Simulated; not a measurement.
# Hf on the Si site in SiC: how the atoms around it move

Hf on the Si site in SiC, a crystal with space group P6₃mc: charge state +1, in a supercell of 108 atoms whose total spin moment was set to 1 μB. The atoms were relaxed with r²SCAN.

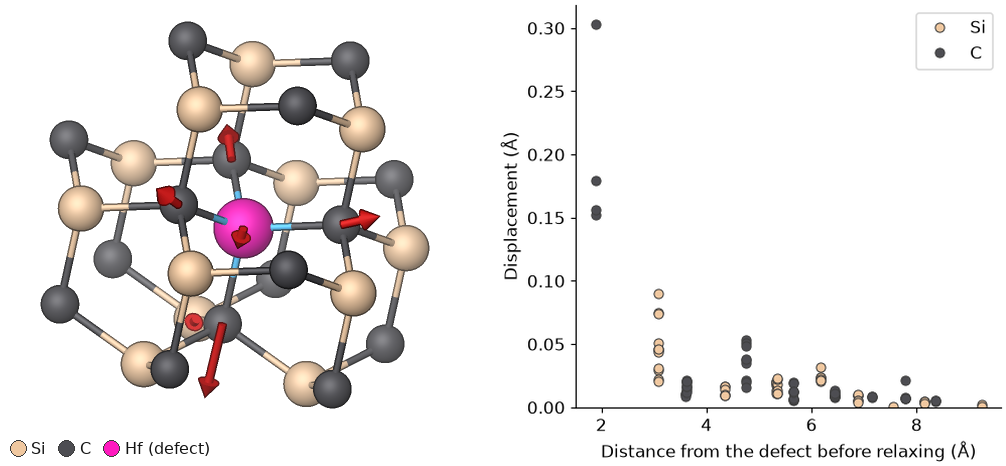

Left: the surroundings of the defect before relaxing, with arrows 5 times as long as the displacements. Right: how far each other atom moves.

The nearest neighbours of the Hf atom are four C. Their distance from it grows from 1.89 to 2.09 Å on average. The largest displacement of another atom is 0.30 Å; beyond 4.6 Å, half the shortest distance between a defect and its periodic image, no atom moves by more than 0.06 Å.

Run time: 12 min on 4 threads of Arm Neoverse V1, shared host (relaxation of atoms, r2SCAN, spin-polarised, HfSi53C54, 108 atoms, charge +1, k-mesh 1×1×1, cutoff 500 eV).
